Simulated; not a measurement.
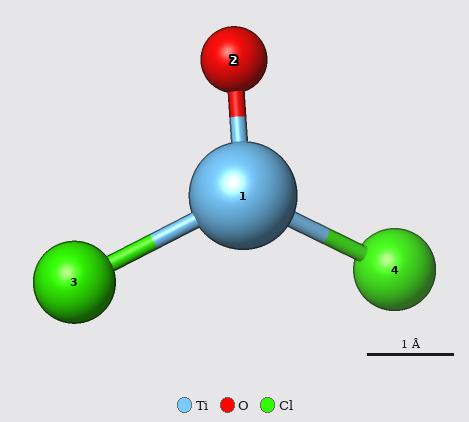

Figure 1. The structure as given in the input (ball-and-stick view, seen at a tilt; atoms are numbered from 1 in the order of the input). Sticks mark near contacts. Bond lengths as drawn: Cl–Ti 2.22 Å and O–Ti 1.60 Å.

## TiCl2O: molecular dynamics

- system: TiCl2O
- method: RKS PBE-d3bj/6-31G*

The geometry comes from this level: PBE-D4/def2-SVP. Figures and captions count atoms from 1; the log counts them from 0 in places.

The input
```yaml
crystal:
  periodic: [false, false, false]
  atoms:
    - {symbol: Ti, position_ang: [0.072248, -0.001813, 0.252402]}
    - {symbol: O, position_ang: [1.659518, -0.022942, 0.093636]}
    - {symbol: Cl, position_ang: [-0.838993, 1.982548, -0.166599]}
    - {symbol: Cl, position_ang: [-0.892783, -1.957782, -0.179449]}
basis:
  gaussian: {orbitals: "6-31G*"}
hamiltonian: {xc: {name: PBE}, dispersion: d3bj}
md: {timestep: 1 fs, n_steps: 15, ensemble: nvt_nose_hoover, temperature: 700, initial_velocities: maxwell_boltzmann, seed: 779}
scf: {omitted_lower_state_checks: [starts]}
```

Launched with:
```bash
dft run in.yaml --threads 4 --pin off --events-out ev --progress --plain --max-ram 3916MiB
```

What the program printed
```
Functional definition: PBE
  name "PBE"
  cite "Perdew, Burke & Ernzerhof, Phys. Rev. Lett. 77, 3865 (1996) doi:10.1103/PhysRevLett.77.3865"
  parent pbe
  parameter kappa = 0.804
  parameter beta = 0.06672455060314922
  exchange = pbe_x(kappa = kappa, mu = beta*pi^2/3)
  correlation = pbe_c(beta = beta)
these checks for a lower state are left out or cut short: starts
991 factors; their error is unknown
mean field evaluation 1: about -50180.3377 eV, gradient 7.8e1 eV
mean field evaluation 2: about -49769.6270 eV, gradient 4.3e2 eV
mean field evaluation 4: about -50187.3839 eV, gradient 4.7e1 eV
mean field evaluation 8: about -50191.9646 eV, gradient 2.4e0 eV
mean field evaluation 16: about -50191.9404 eV, gradient 1.3e-3 eV
mean field -50191.94039108 eV, -1844.5197880532 hartree, gradient 5.2e-5 eV, S^2 0.000000; 0 other end points of the search recorded, 0 dependent functions left out
the calculation of the forces begins
reference -50191.94045851 eV, -1844.5197905310 hartree; 32, 32 occupied and 57, 57 virtual orbitals, 991 factors
md step     0: t =     0.00 fs  T =   700.0 K  F+E_penalty+E_count = -50192.04857539 eV  E_kin = 0.180964 eV  conserved = -50191.86761139 eV  (28 SCF iters)
these checks for a lower state are left out or cut short: starts, cluster_reference, orbital_swaps, neighbouring_geometries, increment
991 factors; their error is unknown
mean field -50191.93852108 eV, -1844.5197193319 hartree, gradient 1.7e-5 eV, S^2 0.000000; 0 other end points of the search recorded, 0 dependent functions left out
[... from here on the field's lines of each further geometry are left out, up to the last ...]
md step     1: t =     1.00 fs  T =   693.2 K  F+E_penalty+E_count = -50192.04679588 eV  E_kin = 0.179194 eV  conserved = -50191.86760153 eV  (31 SCF iters)
md step     2: t =     2.00 fs  T =   676.0 K  F+E_penalty+E_count = -50192.04233158 eV  E_kin = 0.174760 eV  conserved = -50191.86757185 eV  (31 SCF iters)
md step     3: t =     3.00 fs  T =   650.4 K  F+E_penalty+E_count = -50192.03566167 eV  E_kin = 0.168137 eV  conserved = -50191.86752679 eV  (31 SCF iters)
md step     4: t =     4.00 fs  T =   619.1 K  F+E_penalty+E_count = -50192.02750912 eV  E_kin = 0.160042 eV  conserved = -50191.86747307 eV  (31 SCF iters)
md step     5: t =     5.00 fs  T =   585.4 K  F+E_penalty+E_count = -50192.01873081 eV  E_kin = 0.151325 eV  conserved = -50191.86741954 eV  (31 SCF iters)
md step     6: t =     6.00 fs  T =   552.5 K  F+E_penalty+E_count = -50192.01017635 eV  E_kin = 0.142826 eV  conserved = -50191.86737568 eV  (31 SCF iters)
md step     7: t =     7.00 fs  T =   523.1 K  F+E_penalty+E_count = -50192.00254320 eV  E_kin = 0.135237 eV  conserved = -50191.86734860 eV  (31 SCF iters)
md step     8: t =     8.00 fs  T =   498.9 K  F+E_penalty+E_count = -50191.99626258 eV  E_kin = 0.128986 eV  conserved = -50191.86734104 eV  (31 SCF iters)
md step     9: t =     9.00 fs  T =   480.4 K  F+E_penalty+E_count = -50191.99144630 eV  E_kin = 0.124186 eV  conserved = -50191.86735398 eV  (31 SCF iters)
md step    10: t =    10.00 fs  T =   466.7 K  F+E_penalty+E_count = -50191.98789462 eV  E_kin = 0.120643 eV  conserved = -50191.86738149 eV  (31 SCF iters)
md step    11: t =    11.00 fs  T =   456.2 K  F+E_penalty+E_count = -50191.98517758 eV  E_kin = 0.117935 eV  conserved = -50191.86741551 eV  (31 SCF iters)
md step    12: t =    12.00 fs  T =   446.9 K  F+E_penalty+E_count = -50191.98275640 eV  E_kin = 0.115531 eV  conserved = -50191.86744777 eV  (31 SCF iters)
md step    13: t =    13.00 fs  T =   436.8 K  F+E_penalty+E_count = -50191.98011646 eV  E_kin = 0.112926 eV  conserved = -50191.86747109 eV  (31 SCF iters)
md step    14: t =    14.00 fs  T =   424.5 K  F+E_penalty+E_count = -50191.97688264 eV  E_kin = 0.109747 eV  conserved = -50191.86748058 eV  (31 SCF iters)
the calculation of the forces begins
reference -50191.86440417 eV, -1844.5169955858 hartree; 32, 32 occupied and 57, 57 virtual orbitals, 991 factors
these checks for a lower state are left out or cut short: starts
991 factors; their error is unknown
mean field -50191.86433693 eV, -1844.5169931144 hartree, gradient 1.6e-5 eV, S^2 0.000000; 0 other end points of the search recorded, 0 dependent functions left out
the calculation of the forces begins
reference -50191.86440417 eV, -1844.5169955858 hartree; 32, 32 occupied and 57, 57 virtual orbitals, 991 factors
md step    15: t =    15.00 fs  T =   409.4 K  F+E_penalty+E_count = -50191.97289485 eV  E_kin = 0.105836 eV  conserved = -50191.86747473 eV  (12 SCF iters)
```

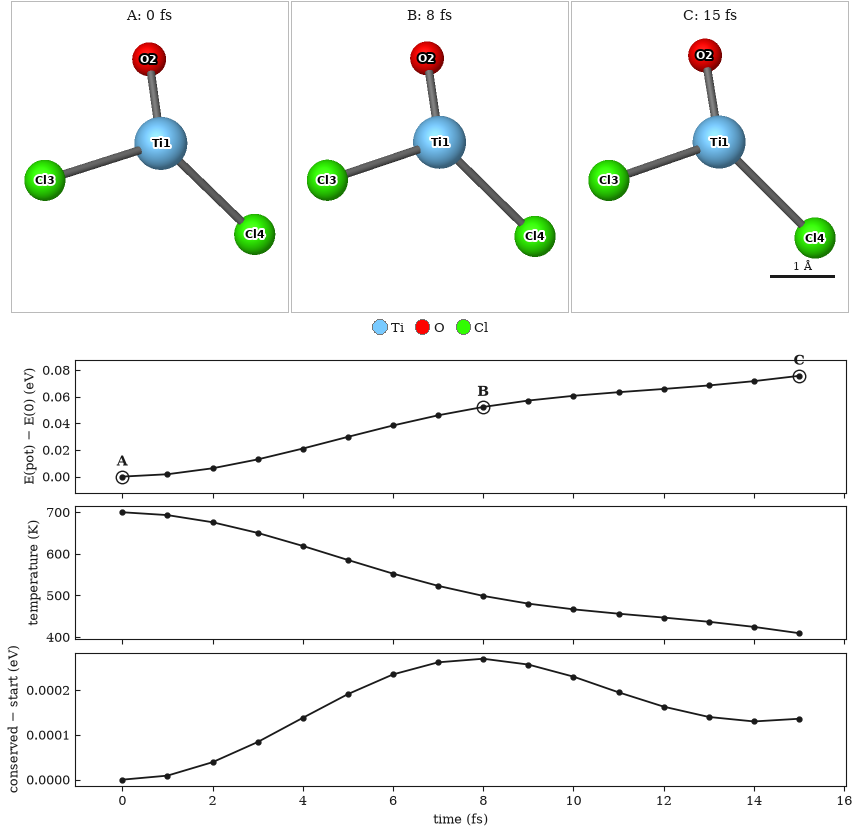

Figure 2. Frames of the molecular dynamics (ball-and-stick, seen at a tilt) above the curves, on which the letters mark them. The trajectory kept here has 16 frames over 15 fs. The temperature starts at 700 K, ranges from 409 to 700 K and averages 452 K over the second half. The potential energy ends 0.076 eV above its first value. The conserved quantity stays within 0.00027 eV. After an unweighted best fit of the last frame on the first, the root-mean-square displacement is 0.07 Å.

```
Total energy: -50191.97296210 eV, -1844.5209850160 hartree
Atom 0 at     0.097989     0.021331     0.239934 Å, force     0.333337    -1.595671     0.158056 eV/Å
Atom 1 at     1.693339     0.071323     0.124558 Å, force    -0.063785    -0.093599    -0.010918 eV/Å
Atom 2 at    -0.829859     1.912900    -0.158920 Å, force    -0.595078     1.216514    -0.249357 eV/Å
Atom 3 at    -0.951938    -1.961927    -0.184248 Å, force     0.325526     0.472757     0.102218 eV/Å
Dipole moment:    -0.072936     0.128080     0.405780 e Å
Checks for a lower state left out: starts
```

Trajectory as extended XYZ (Å, eV, eV/Å), 16 frames, from step=0 to step=15
```
4
Properties=species:S:1:pos:R:3:forces:R:3 step=0 time_fs=0.0 energy=-50192.04858 temperature=700.0
Ti    0.0722   -0.0018    0.2524    0.0529  -0.0007   0.0310
O     1.6595   -0.0229    0.0936    0.0901  -0.0013   0.0069
Cl   -0.8390    1.9825   -0.1666   -0.0702   0.0949  -0.0186
Cl   -0.8928   -1.9578   -0.1794   -0.0728  -0.0929  -0.0193
4
Properties=species:S:1:pos:R:3:forces:R:3 step=1 time_fs=1.0 energy=-50192.04680 temperature=693.2
Ti    0.0752    0.0008    0.2513   -0.2426  -0.1482   0.0711
O     1.6573   -0.0166    0.0961    0.3855  -0.0074  -0.0261
Cl   -0.8379    1.9768   -0.1659   -0.1080   0.1921  -0.0386
Cl   -0.8969   -1.9584   -0.1798   -0.0349  -0.0365  -0.0064
4
Properties=species:S:1:pos:R:3:forces:R:3 step=2 time_fs=2.0 energy=-50192.04233 temperature=676.0
Ti    0.0781    0.0033    0.2503   -0.5286  -0.2970   0.1100
O     1.6554   -0.0102    0.0985    0.6733  -0.0119  -0.0571
Cl   -0.8367    1.9711   -0.1651   -0.1469   0.2906  -0.0589
Cl   -0.9011   -1.9590   -0.1802    0.0022   0.0183   0.0060
4
Properties=species:S:1:pos:R:3:forces:R:3 step=3 time_fs=3.0 energy=-50192.03566 temperature=650.4
Ti    0.0809    0.0058    0.2492   -0.7905  -0.4457   0.1461
O     1.6538   -0.0039    0.1010    0.9391  -0.0149  -0.0848
Cl   -0.8357    1.9654   -0.1644   -0.1869   0.3894  -0.0792
Cl   -0.9052   -1.9596   -0.1806    0.0383   0.0712   0.0179
4
Properties=species:S:1:pos:R:3:forces:R:3 step=4 time_fs=4.0 energy=-50192.02751 temperature=619.1
Ti    0.0835    0.0083    0.2482   -1.0142  -0.5928   0.1781
O     1.6529    0.0025    0.1033    1.1687  -0.0166  -0.1079
Cl   -0.8346    1.9599   -0.1637   -0.2276   0.4876  -0.0994
Cl   -0.9094   -1.9602   -0.1810    0.0730   0.1218   0.0291
4
Properties=species:S:1:pos:R:3:forces:R:3 step=5 time_fs=5.0 energy=-50192.01873 temperature=585.4
Ti    0.0860    0.0105    0.2472   -1.1865  -0.7366   0.2048
O     1.6526    0.0088    0.1056    1.3491  -0.0174  -0.1253
Cl   -0.8337    1.9545   -0.1630   -0.2688   0.5840  -0.1193
Cl   -0.9135   -1.9607   -0.1814    0.1062   0.1699   0.0397
4
Properties=species:S:1:pos:R:3:forces:R:3 step=6 time_fs=6.0 energy=-50192.01018 temperature=552.5
Ti    0.0882    0.0127    0.2463   -1.2966  -0.8755   0.2253
O     1.6531    0.0151    0.1078    1.4692  -0.0176  -0.1363
Cl   -0.8328    1.9492   -0.1624   -0.3101   0.6777  -0.1386
Cl   -0.9176   -1.9612   -0.1818    0.1374   0.2153   0.0496
4
Properties=species:S:1:pos:R:3:forces:R:3 step=7 time_fs=7.0 energy=-50192.00254 temperature=523.1
Ti    0.0901    0.0147    0.2454   -1.3373  -1.0074   0.2390
O     1.6545    0.0214    0.1100    1.5216  -0.0178  -0.1406
Cl   -0.8320    1.9442   -0.1618   -0.3509   0.7675  -0.1572
Cl   -0.9216   -1.9617   -0.1821    0.1667   0.2577   0.0587
4
Properties=species:S:1:pos:R:3:forces:R:3 step=8 time_fs=8.0 energy=-50191.99626 temperature=498.9
Ti    0.0918    0.0164    0.2445   -1.3057  -1.1304   0.2458
O     1.6569    0.0277    0.1120    1.5028  -0.0188  -0.1382
Cl   -0.8313    1.9393   -0.1613   -0.3909   0.8522  -0.1747
Cl   -0.9257   -1.9620   -0.1825    0.1938   0.2971   0.0671
4
Properties=species:S:1:pos:R:3:forces:R:3 step=9 time_fs=9.0 energy=-50191.99145 temperature=480.4
Ti    0.0932    0.0180    0.2437   -1.2035  -1.2426   0.2461
O     1.6601    0.0340    0.1140    1.4142  -0.0212  -0.1297
Cl   -0.8307    1.9347   -0.1608   -0.4295   0.9307  -0.1910
Cl   -0.9296   -1.9623   -0.1828    0.2188   0.3331   0.0746
4
Properties=species:S:1:pos:R:3:forces:R:3 step=10 time_fs=10.0 energy=-50191.98789 temperature=466.7
Ti    0.0943    0.0192    0.2430   -1.0370  -1.3420   0.2404
O     1.6642    0.0403    0.1159    1.2613  -0.0257  -0.1159
Cl   -0.8302    1.9303   -0.1603   -0.4659   1.0020  -0.2057
Cl   -0.9335   -1.9625   -0.1831    0.2416   0.3658   0.0813
4
Properties=species:S:1:pos:R:3:forces:R:3 step=11 time_fs=11.0 energy=-50191.98518 temperature=456.2
Ti    0.0953    0.0203    0.2423   -0.8163  -1.4270   0.2296
O     1.6691    0.0465    0.1177    1.0537  -0.0328  -0.0981
Cl   -0.8298    1.9263   -0.1599   -0.4997   1.0650  -0.2187
Cl   -0.9374   -1.9626   -0.1834    0.2622   0.3948   0.0871
4
Properties=species:S:1:pos:R:3:forces:R:3 step=12 time_fs=12.0 energy=-50191.98276 temperature=446.9
Ti    0.0961    0.0210    0.2416   -0.5543  -1.4959   0.2150
O     1.6746    0.0528    0.1195    0.8035  -0.0431  -0.0773
Cl   -0.8296    1.9224   -0.1596   -0.5300   1.1187  -0.2298
Cl   -0.9411   -1.9626   -0.1836    0.2808   0.4202   0.0922
4
Properties=species:S:1:pos:R:3:forces:R:3 step=13 time_fs=13.0 energy=-50191.98012 temperature=436.8
Ti    0.0967    0.0214    0.2410   -0.2656  -1.5475   0.1975
O     1.6806    0.0590    0.1212    0.5245  -0.0566  -0.0551
Cl   -0.8296    1.9189   -0.1593   -0.5564   1.1624  -0.2387
Cl   -0.9448   -1.9625   -0.1839    0.2975   0.4417   0.0964
4
Properties=species:S:1:pos:R:3:forces:R:3 step=14 time_fs=14.0 energy=-50191.97688 temperature=424.5
Ti    0.0974    0.0215    0.2405    0.0350  -1.5809   0.1782
O     1.6869    0.0652    0.1229    0.2309  -0.0735  -0.0326
Cl   -0.8296    1.9158   -0.1591   -0.5783   1.1952  -0.2453
Cl   -0.9484   -1.9623   -0.1841    0.3124   0.4593   0.0997
4
Properties=species:S:1:pos:R:3:forces:R:3 step=15 time_fs=15.0 energy=-50191.97289 temperature=409.4
Ti    0.0980    0.0213    0.2399    0.3333  -1.5957   0.1581
O     1.6933    0.0713    0.1246   -0.0638  -0.0936  -0.0109
Cl   -0.8299    1.9129   -0.1589   -0.5951   1.2165  -0.2494
Cl   -0.9519   -1.9619   -0.1842    0.3255   0.4728   0.1022
```

Summary

- outcome: finished
- mean temperature over the second half: 452 K
- trajectory: 15 steps, 15 fs
- ensemble: nvt_nose_hoover
- temperature in the input: 700 K
- time step: 1 fs
- potential energy (last step): −50191.9730 eV
- mean-field energy (last step): −50191.8644 eV
- dispersion energy (last step): −0.1086 eV
- SCF solution under orbital rotations (last step): stable
- largest force (length of the vector) (last step): 1.638 eV/Å
- dipole moment (last step): 2.07 D
- hardware: 4 threads of Arm Neoverse V2, 23 GiB of memory available, shared host
- wall time: 14 s (CPU time 50 s)
- peak memory: 0.33 GiB

Remarks

So short a trajectory is not equilibrated. The mean temperature stays far from the 700 K of the thermostat over the second half: the run isn't equilibrated.
